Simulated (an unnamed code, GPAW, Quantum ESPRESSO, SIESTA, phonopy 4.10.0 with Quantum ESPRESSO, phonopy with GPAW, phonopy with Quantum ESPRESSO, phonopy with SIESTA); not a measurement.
# ScGa3 (Pm-3m): frozen phonons in the unit cell

Wanted: relaxed cell and Γ modes of ScGa3 (Pm-3m), from more than one program.

Main program and level: Quantum ESPRESSO 7.5; DFT LDA, scalar-relativistic, plane waves, JTH PAW pseudopotentials (first level).

**1. Starting point**

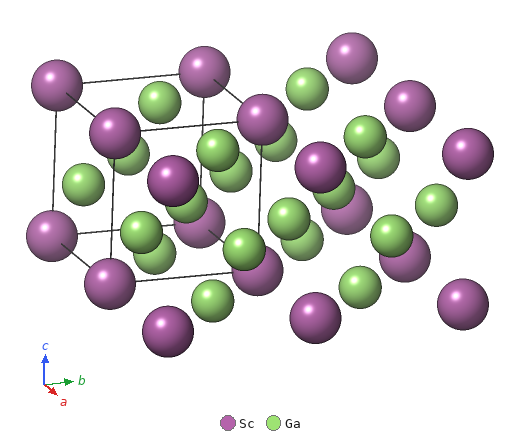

The starting structure, seen slightly off an axis (scandium purple, gallium green). 2×2×1 cells are drawn. Some periodic images of atoms are drawn too.

**2. A first look**

A cheap run with smearing and empty bands tells whether the crystal has a gap, which sets the smearing width and the k meshes later on.

This step: DFT LDA, scalar-relativistic, plane waves, PAW; PAW set soft_1 (unnamed code).

Input file input.yaml:

```yaml
crystal:
  lattice:
    - [4.095, 0.0, 0.0]
    - [0.0, 4.095, 0.0]
    - [0.0, 0.0, 4.095]
  atoms:
    - { symbol: Sc, position: [0.0, 0.0, 0.0] }
    - { symbol: Ga, position: [0.0, 0.5, 0.5] }
    - { symbol: Ga, position: [0.5, 0.0, 0.5] }
    - { symbol: Ga, position: [0.5, 0.5, 0.0] }
kpoints:
  mp_grid: { grid: [4, 4, 4] }
hamiltonian:
  xc: lda
  pseudopotentials: { kind: paw, paw: { folder: soft_1 }, xc_functional: pbe }
scf:
  occupations: { method: gaussian, width: 0.1 }
output:
  forces: true
  stress: true
  eigenvalues: true
```

Started as:

```sh
$ dft run input.yaml --threads 4 --pin off --max-ram 9216MiB --backend cpu --events-out ev --progress --plain --runs-dir out
```

Numbers of over 12 decimals in the logs are rounded to 6 here.

What it wrote:

```text
Engine: dft, x86_64-unknown-linux-gnu
Pseudopotentials: kind: paw
Pseudopotential: Sc, paw, valence charge 11, recommended cutoff 420 eV (normal), soft_1/Sc.paw
Pseudopotential: Ga, paw, valence charge 13, recommended cutoff 420 eV (normal), soft_1/Ga.paw
Functional definition: SPW92
  exchange = slater_x
  correlation = pw_c
Crystal: 4 atoms, lattice volume = 68.669 Å³
Basis set: ecut = 420 eV, 1357 PW (Γ)
Bands: 30, of which v1, the nominal top of the filled ones, is band 25 counted from 1 (24 counted from 0)
Symmetry: 48 space group operations
Space group: Pm-3m (ITA 221), of the structure as read, at distance tolerance 4.1e-5 Å
k-points: 10 of 64
Non-local potential: Sc, projectors of the file, l = 0: 3, l = 1: 2, l = 2: 3, l = 3: 1
Non-local potential: Ga, projectors of the file, l = 0: 2, l = 1: 2, l = 2: 3, l = 3: 1
[...]
Σ components = -13212.204909   (vs F -13212.204909, Δ=0.00e0)
--- Forces (eV/Å), atoms counted from 1 ---
  atom   1  Sc    -0.00000000    -0.00000000    -0.00000000
  atom   2  Ga     0.00000000    -0.00000000    -0.00000000
  atom   3  Ga    -0.00000000    -0.00000000     0.00000000
  atom   4  Ga     0.00000000     0.00000000     0.00000000
  max |Σ_I F_I| component: 2.10e-30 eV/Å
--- Stress (GPa, compression-positive) ---
       -4.494883       0.000000       0.000000
       -0.000000      -4.494883      -0.000000
        0.000000      -0.000000      -4.494883
  P = ⅓ Tr σ = -4.4949 GPa (-44.949 kbar)
--- Band table (eV; the first three rows and the last of 10) ---
  k-point 0: bands = [... 21 lower, 8.2638, 9.5695, 9.5695, 9.5695, 13.1140, 13.1140, 13.1140, 14.5831, ... 1 higher]
  k-point 1: bands = [... 21 lower, 8.7443, 9.7132, 9.7132, 11.4068, 12.5725, 12.8787, 12.8787, 13.1617, ... 1 higher]
  k-point 2: bands = [... 21 lower, 9.8270, 9.8270, 10.1296, 10.2761, 12.9748, 12.9748, 13.2110, 13.2575, ... 1 higher]
  k-point 9: bands = [... 21 lower, 5.7979, 7.0454, 8.4803, 8.4803, 8.4803, 13.7966, 13.8640, 13.8640, ... 1 higher]
[key lines of the parts left out:]
SCF converged after 8 iterations
Free energy (F): -13212.204909 eV
Fermi energy:    11.526467 eV
```

Run time: 2.4 s. Hardware: 4 threads of Intel Xeon at 2.70GHz, shared host; peak memory 0.37 GiB; 2.5 s of CPU time.

Numbers from this step:

- pressure: -4.495 GPa
- volume per atom: 17.17 Å³
- gap on the k-mesh: 0 eV

No gap opens on this mesh, so smearing is kept; the start stands at -4.5 GPa.

**3. Relaxing the cell, Quantum ESPRESSO LDA**

A level has its own equilibrium cell, which is sought here; levels that aren't relaxed below take the first one's cell. Plane waves with JTH PAW potentials: the basis doesn't move with the atoms and converges with the cutoff.

This step: DFT LDA, scalar-relativistic, plane waves, JTH PAW pseudopotentials (Quantum ESPRESSO 7.5).

Input file relax.py:

```python
import os
import numpy as np
from ase.io import read, write
from ase.calculators.espresso import Espresso, EspressoProfile
from ase.constraints import FixSymmetry
from ase.optimize import BFGS
from ase.filters import FrechetCellFilter

def calculator(label):
    return Espresso(profile=EspressoProfile(command='mpirun -n 4 pw.x -nk 4', pseudo_dir=os.path.abspath('pseudo')), directory=label,
                    pseudopotentials={'Sc': 'Sc.upf', 'Ga': 'Ga.upf'}, kpts=(10, 10, 10),
                    input_data=dict(ecutwfc=68.0, ecutrho=340.0, occupations='smearing', smearing='fd', degauss=0.00735, conv_thr=1e-10,
                                    mixing_beta=0.7, electron_maxstep=200, tprnfor=True, tstress=True))

atoms = read('POSCAR')
atoms.set_constraint(FixSymmetry(atoms, symprec=1e-3))
atoms.calc = calculator('relax')
opt = BFGS(FrechetCellFilter(atoms), trajectory='relax.traj')
if not opt.run(fmax=0.002, steps=80):
    raise RuntimeError('relaxation not converged')
print('cell', atoms.cell.cellpar().round(4), 'volume per atom', round(atoms.get_volume() / len(atoms), 4))
```

Input file POSCAR:

```
Sc Ga
 1.0000000000000000
     4.0949999999999998    0.0000000000000000    0.0000000000000000
     0.0000000000000000    4.0949999999999998    0.0000000000000000
     0.0000000000000000    0.0000000000000000    4.0949999999999998
 Sc  Ga 
   1   3
Direct
  0.0000000000000000  0.0000000000000000  0.0000000000000000
  0.0000000000000000  0.5000000000000000  0.5000000000000000
  0.5000000000000000  0.0000000000000000  0.5000000000000000
  0.5000000000000000  0.5000000000000000  0.0000000000000000
```

Started as:

```sh
$ python relax.py
```

What it wrote:

```text
[clock times left out]
Step          Energy          fmax
BFGS:    0   -13207.349352        0.594774
BFGS:    1   -13207.363727        0.545732
BFGS:    2   -13207.433677        0.057178
BFGS:    3   -13207.434552        0.004509
BFGS:    4   -13207.434553        0.000000
cell [ 3.9992  3.9992  3.9992 90.     90.     90.    ] volume per atom 15.9898
```

The steps of the relaxation:

```
step  energy less that of the first step (eV)  volume (Å³)
   1                                   0.0000        68.67
   2                                  -0.0144        68.23
   3                                  -0.0843        63.56
   4                                  -0.0852        63.99
   5                                  -0.0852        63.96
```

```
conventional cell, symmetrised  before  after  change
                         a (Å)   4.095  3.999  -2.3 %
                         b (Å)   4.095  3.999  -2.3 %
                         c (Å)   4.095  3.999  -2.3 %
              volume (Å³/atom)   17.17  15.99  -6.9 %
```

The relaxed structure:

```xyz
4
Lattice="3.9992 0.0000 0.0000 0.0000 3.9992 0.0000 0.0000 0.0000 3.9992" Properties=species:S:1:pos:R:3 pbc="T T T"
Sc    0.0000    0.0000    0.0000
Ga    0.0000    1.9996    1.9996
Ga    1.9996    0.0000    1.9996
Ga    1.9996    1.9996    0.0000
```

Worked out from the results:

| Quantity | Value |
| --- | --- |
| volume per atom | 15.99 Å³ |

The cutoff is raised for this step, since the stress converges more slowly than the forces and a low one would shrink the cell.

**4. Displaced cells, Quantum ESPRESSO LDA (own cell)**

At the zone centre all cells move alike, so single atoms of the unit cell are moved, by 0.02 Å along the few directions that symmetry leaves unlike.

Input file forces.py:

```python
import os
import numpy as np
from ase.io import read, write
from ase.calculators.espresso import Espresso, EspressoProfile
from glob import glob

def calculator(label):
    return Espresso(profile=EspressoProfile(command='mpirun -n 4 pw.x -nk 4', pseudo_dir=os.path.abspath('pseudo')), directory=label,
                    pseudopotentials={'Sc': 'Sc.upf', 'Ga': 'Ga.upf'}, kpts=(10, 10, 10),
                    input_data=dict(ecutwfc=50.0, ecutrho=250.0, occupations='smearing', smearing='fd', degauss=0.00735, conv_thr=1e-10,
                                    mixing_beta=0.7, electron_maxstep=200, tprnfor=True, tstress=False))

forces = []
for name in sorted(glob('POSCAR-*')):
    atoms = read(name, format='vasp')
    atoms.calc = calculator(name.replace('POSCAR', 'disp'))
    forces.append(atoms.get_forces())
    print(name, 'energy', round(atoms.get_potential_energy(), 6), 'eV  largest force', round(float(abs(forces[-1]).max()), 5), 'eV/A', flush=True)
np.save('forces.npy', np.array(forces))
```

Input file POSCAR:

```
Sc Ga
 1.0000000000000000
     3.9991531000000000    0.0000000000000000    0.0000000000000000
     0.0000000000000000    3.9991531000000000    0.0000000000000000
     0.0000000000000000    0.0000000000000000    3.9991531000000000
 Sc  Ga 
   1   3
Direct
  0.0000000000000000  0.0000000000000000  0.0000000000000000
  0.0000000000000000  0.5000000000000000  0.5000000000000000
  0.5000000000000000  0.0000000000000000  0.5000000000000000
  0.5000000000000000  0.5000000000000000  0.0000000000000000
```

Input file displace.py:

```python
import phonopy
from phonopy.interface.calculator import read_crystal_structure, write_supercells_with_displacements

cell, info = read_crystal_structure('POSCAR', interface_mode='vasp')
ph = phonopy.Phonopy(cell, supercell_matrix=[1, 1, 1], primitive_matrix='P')
ph.generate_displacements(distance=0.02)
write_supercells_with_displacements('vasp', ph.supercell, ph.supercells_with_displacements)
ph.save('phonopy_disp.yaml')
print(len(ph.supercells_with_displacements), 'displaced supercells of', len(ph.supercell), 'atoms')
```

Started as:

```sh
$ python displace.py
$ python forces.py
```

What it wrote:

```text
POSCAR-001 energy -13207.421175 eV  largest force 0.16661 eV/A
POSCAR-002 energy -13207.421931 eV  largest force 0.07722 eV/A
```

The largest force components lie between 0.077 and 0.17 eV/Å. The forces are taken at 50 Ry, well under the cutoff of the relaxation, so they carry a larger basis error.

**5. From forces to phonons, Quantum ESPRESSO LDA (own cell)**

Forces over shifts give the constants, symmetry fills in the rest, and the drift of the forces is removed so that the acoustic modes vanish at Γ.

Input file phonons.py:

```python
import numpy as np
import phonopy

ph = phonopy.load('phonopy_disp.yaml', produce_fc=False, is_nac=False)
f = np.load('forces.npy')
ph.forces = f - f.mean(axis=1, keepdims=True)
ph.produce_force_constants()
ph.symmetrize_force_constants()
ph.run_qpoints([[0, 0, 0]])
print('THz', np.round(ph.qpoints.frequencies[0], 3))
ph.set_irreps([0, 0, 0], degeneracy_tolerance=0.05)
ph.show_irreps()
```

Started as:

```sh
$ python phonons.py
```

What it wrote:

```text
THz [-0.    -0.     0.     4.108  4.108  4.108  4.125  4.125  4.125  7.913
  7.913  7.913]

-------------------------------
  Irreducible representations
-------------------------------
q-point: [0. 0. 0.]
Point group: m-3m
Point group at q-point: m-3m

Original rotation matrices:

     1         2         3         4         5         6
 --------  --------  --------  --------  --------  --------
  1  0  0  -1  0  0   0 -1  0   0  1  0  -1  0  0   1  0  0
  0  1  0   0 -1  0   1  0  0  -1  0  0   0 -1  0   0  1  0
  0  0  1   0  0 -1   0  0  1   0  0 -1   0  0  1   0  0 -1

     7         8         9        10        11        12
 --------  --------  --------  --------  --------  --------
  0  1  0   0 -1  0   1  0  0  -1  0  0   0 -1  0   0  1  0
 -1  0  0   1  0  0   0 -1  0   0  1  0  -1  0  0   1  0  0
  0  0  1   0  0 -1   0  0 -1   0  0  1   0  0 -1   0  0  1

    13        14        15        16        17        18
 --------  --------  --------  --------  --------  --------
 -1  0  0   1  0  0   0  1  0   0 -1  0   0  0  1   0  0 -1
  0  1  0   0 -1  0   1  0  0  -1  0  0   1  0  0  -1  0  0
  0  0 -1   0  0  1   0  0 -1   0  0  1   0  1  0   0 -1  0

    19        20        21        22        23        24
 --------  --------  --------  --------  --------  --------
  0  0  1   0  0 -1   0  0  1   0  0 -1   0  0  1   0  0 -1
  0 -1  0   0  1  0  -1  0  0   1  0  0   0  1  0   0 -1  0
  1  0  0  -1  0  0   0 -1  0   0  1  0  -1  0  0   1  0  0

    25        26        27        28        29        30
 --------  --------  --------  --------  --------  --------
  0  0 -1   0  0  1   0  0 -1   0  0  1   0  0 -1   0  0  1
  1  0  0  -1  0  0   0 -1  0   0  1  0  -1  0  0   1  0  0
  0 -1  0   0  1  0  -1  0  0   1  0  0   0  1  0   0 -1  0

    31        32        33        34        35        36
 --------  --------  --------  --------  --------  --------
  0  0 -1   0  0  1   0  1  0   0 -1  0   1  0  0  -1  0  0
[...]
37        38        39        40        41        42
 --------  --------  --------  --------  --------  --------
[...]
43        44        45        46        47        48
 --------  --------  --------  --------  --------  --------
[...]
Transformation matrix:

 1.000  0.000  0.000
 0.000  1.000  0.000
 0.000  0.000  1.000

Rotation matrices after transformation matrix:

     E         i        C4        S4       C4^2       sgh
 --------  --------  --------  --------  --------  --------
[...]
C4        S4       C4^2       sgh       C2        sgd
 --------  --------  --------  --------  --------  --------
[...]
C4^2       sgh       C2        sgd       C3        S6
 --------  --------  --------  --------  --------  --------
[...]
C2        sgd       C3        S6        C4        S4
 --------  --------  --------  --------  --------  --------
[...]
C3        S6        C2        sgd       C3        S6
 --------  --------  --------  --------  --------  --------
[...]
C4        S4        C3        S6        C4        S4
 --------  --------  --------  --------  --------  --------
[...]
0  1  0   0 -1  0   0  0  1   0  0 -1   0  0  1   0  0 -1
  1  0  0  -1  0  0   1  0  0  -1  0  0   0 -1  0   0  1  0

    C3        S6        C2        sgd       C3        S6
 --------  --------  --------  --------  --------  --------
  0 -1  0   0  1  0  -1  0  0   1  0  0   0 -1  0   0  1  0
  0  0  1   0  0 -1   0  0  1   0  0 -1   0  0 -1   0  0  1
 -1  0  0   1  0  0   0  1  0   0 -1  0   1  0  0  -1  0  0

    C2        sgd       C3        S6        C4        S4
 --------  --------  --------  --------  --------  --------
 -1  0  0   1  0  0   0  1  0   0 -1  0   1  0  0  -1  0  0
  0  0 -1   0  0  1   0  0 -1   0  0  1   0  0 -1   0  0  1
  0 -1  0   0  1  0  -1  0  0   1  0  0   0  1  0   0 -1  0

Character table:

  1 (  -0.000): T1u
    ( 3,   0.0) ( 3, 180.0) ( 1,   0.0) ( 1, 180.0) ( 1, 180.0) ( 1,   0.0)
    ( 1,   0.0) ( 1, 180.0) ( 1, 180.0) ( 1,   0.0) ( 1, 180.0) ( 1,   0.0)
    ( 1, 180.0) ( 1,   0.0) ( 1, 180.0) ( 1,   0.0) ( 0,   0.0) ( 0,   0.0)
    ( 1, 180.0) ( 1,   0.0) ( 0,   0.0) ( 0,   0.0) ( 1,   0.0) ( 1, 180.0)
    ( 0,   0.0) ( 0,   0.0) ( 1, 180.0) ( 1,   0.0) ( 0,   0.0) ( 0,   0.0)
    ( 1,   0.0) ( 1, 180.0) ( 0,   0.0) ( 0,   0.0) ( 1,   0.0) ( 1, 180.0)
    ( 0,   0.0) ( 0,   0.0) ( 1, 180.0) ( 1,   0.0) ( 0,   0.0) ( 0,   0.0)
    ( 1, 180.0) ( 1,   0.0) ( 0,   0.0) ( 0,   0.0) ( 1,   0.0) ( 1, 180.0)

  4 (   4.108): Not found. Try adjusting tolerance value in IRREPS.
    ( 6,   0.0) ( 6, 180.0) ( 0,   0.0) ( 0,   0.0) ( 2, 180.0) ( 2,   0.0)
    ( 0,   0.0) ( 0,   0.0) ( 2, 180.0) ( 2,   0.0) ( 0,   0.0) ( 0,   0.0)
    ( 2, 180.0) ( 2,   0.0) ( 0,   0.0) ( 0,   0.0) ( 0,   0.0) ( 0,   0.0)
    ( 0,   0.0) ( 0,   0.0) ( 0,   0.0) ( 0,   0.0) ( 0,   0.0) ( 0,   0.0)
    ( 0,   0.0) ( 0,   0.0) ( 0,   0.0) ( 0,   0.0) ( 0,   0.0) ( 0,   0.0)
    ( 0,   0.0) ( 0,   0.0) ( 0,   0.0) ( 0,   0.0) ( 0,   0.0) ( 0,   0.0)
    ( 0,   0.0) ( 0,   0.0) ( 0,   0.0) ( 0,   0.0) ( 0,   0.0) ( 0,   0.0)
    ( 0,   0.0) ( 0,   0.0) ( 0,   0.0) ( 0,   0.0) ( 0,   0.0) ( 0,   0.0)

 10 (   7.913): T1u
    ( 3,   0.0) ( 3, 180.0) ( 1,   0.0) ( 1, 180.0) ( 1, 180.0) ( 1,   0.0)
    ( 1,   0.0) ( 1, 180.0) ( 1, 180.0) ( 1,   0.0) ( 1, 180.0) ( 1,   0.0)
    ( 1, 180.0) ( 1,   0.0) ( 1, 180.0) ( 1,   0.0) ( 0,   0.0) ( 0,   0.0)
    ( 1, 180.0) ( 1,   0.0) ( 0,   0.0) ( 0,   0.0) ( 1,   0.0) ( 1, 180.0)
    ( 0,   0.0) ( 0,   0.0) ( 1, 180.0) ( 1,   0.0) ( 0,   0.0) ( 0,   0.0)
    ( 1,   0.0) ( 1, 180.0) ( 0,   0.0) ( 0,   0.0) ( 1,   0.0) ( 1, 180.0)
    ( 0,   0.0) ( 0,   0.0) ( 1, 180.0) ( 1,   0.0) ( 0,   0.0) ( 0,   0.0)
    ( 1, 180.0) ( 1,   0.0) ( 0,   0.0) ( 0,   0.0) ( 1,   0.0) ( 1, 180.0)
```

Numbers from this step:

- highest optical zone-centre mode (no LO-TO term): 264.0 cm⁻¹
- lowest optical zone-centre mode: 137.0 cm⁻¹

No LO-TO term; unit eigenvectors of the mass-weighted matrix. Modes at Γ, with each element's share of the kinetic energy:

```
mode  frequency (cm⁻¹)  Sc %  Ga %
   1               0.0    18    82
   2               0.0    18    82
   3               0.0    18    82
   4             137.0     0   100
   5             137.0     0   100
   6             137.0     0   100
   7             137.6    14    86
   8             137.6    14    86
   9             137.6    14    86
  10             264.0    69    31
  11             264.0    69    31
  12             264.0    69    31
```

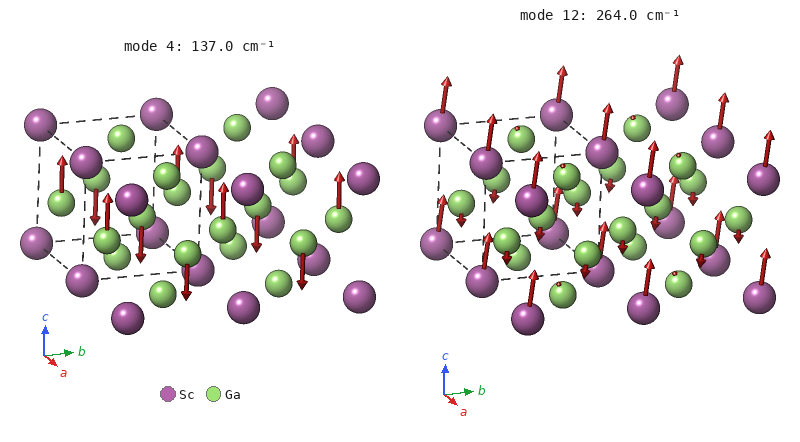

Displacement patterns of modes 4 and 12 at Γ; arrows are exaggerated. 2×2×1 cells are drawn. Some periodic images of atoms are drawn too.

The lowest optical mode at Γ lies at 137 cm⁻¹.

**6. The level's own cell, GPAW LDA**

A level has its own equilibrium cell, which is sought here; levels that aren't relaxed below take the first one's cell. Plane waves don't move with the atoms and converge with the cutoff; the PAW setups add fixed atomic parts.

This step: DFT LDA, scalar-relativistic, plane waves, GPAW PAW setups (GPAW 26.7.0).

Input file relax.py:

```python
import os
import numpy as np
from ase.io import read, write
from gpaw import GPAW, PW, FermiDirac
from ase.constraints import FixSymmetry
from ase.optimize import BFGS
from ase.filters import FrechetCellFilter

def calculator(label):
    return GPAW(mode=PW(650), xc='LDA', kpts={'size': (10, 10, 10), 'gamma': True}, occupations=FermiDirac(0.1),
                convergence={'forces': 1e-4, 'density': 1e-7}, maxiter=200, txt=label + '.txt')

atoms = read('POSCAR')
atoms.set_constraint(FixSymmetry(atoms, symprec=1e-3))
atoms.calc = calculator('relax')
opt = BFGS(FrechetCellFilter(atoms), trajectory='relax.traj')
if not opt.run(fmax=0.002, steps=80):
    raise RuntimeError('relaxation not converged')
print('cell', atoms.cell.cellpar().round(4), 'volume per atom', round(atoms.get_volume() / len(atoms), 4))
```

POSCAR is that of step 4.

Started as:

```sh
$ mpirun -n 4 gpaw python relax.py
```

What it wrote:

```text
[clock times left out]
Step          Energy          fmax
BFGS:    0      -18.334879        0.041537
BFGS:    1      -18.334950        0.037391
BFGS:    2      -18.335271        0.000128
cell [ 4.0051  4.0051  4.0051 90.     90.     90.    ] volume per atom 16.0613
cell [ 4.0051  4.0051  4.0051 90.     90.     90.    ] volume per atom 16.0613
cell [ 4.0051  4.0051  4.0051 90.     90.     90.    ] volume per atom 16.0613
cell [ 4.0051  4.0051  4.0051 90.     90.     90.    ] volume per atom 16.0613
```

Relaxation path:

```
step  energy less that of the first step (eV)  volume (Å³)
   1                                   0.0000        63.96
   2                                  -0.0001        63.99
   3                                  -0.0004        64.25
```

```
conventional cell, symmetrised  before  after  change
                         a (Å)   3.999  4.005  +0.1 %
                         b (Å)   3.999  4.005  +0.1 %
                         c (Å)   3.999  4.005  +0.1 %
              volume (Å³/atom)   15.99  16.06  +0.4 %
```

Final coordinates:

```
Sc Ga
1.0
     4.00510    0.00000    0.00000
     0.00000    4.00510    0.00000
     0.00000    0.00000    4.00510
Sc Ga
1 3
Direct
  0.00000 0.00000 0.00000
  0.00000 0.50000 0.50000
  0.50000 0.00000 0.50000
  0.50000 0.50000 0.00000
```

Numbers from this step:

```yaml
volume_per_atom: 16.06 Å³
```

Its volume is 0.4 % above that of the first level. The cutoff is raised for this step, since the stress converges more slowly than the forces and a low one would shrink the cell.

(Continued in part 2 of 3.)

[Host names and launcher messages were left out of these logs when they were recorded.]

[Logs are printed without paths, hosts, clocks, repeated set-up lines and the standing remarks that a program may print on its own settings, such as how far it seeks lower states.]

[Hosts, paths, dates, database ids (printed as entryN), source tags and the programs' standing remarks are cut or masked in the printed files.]
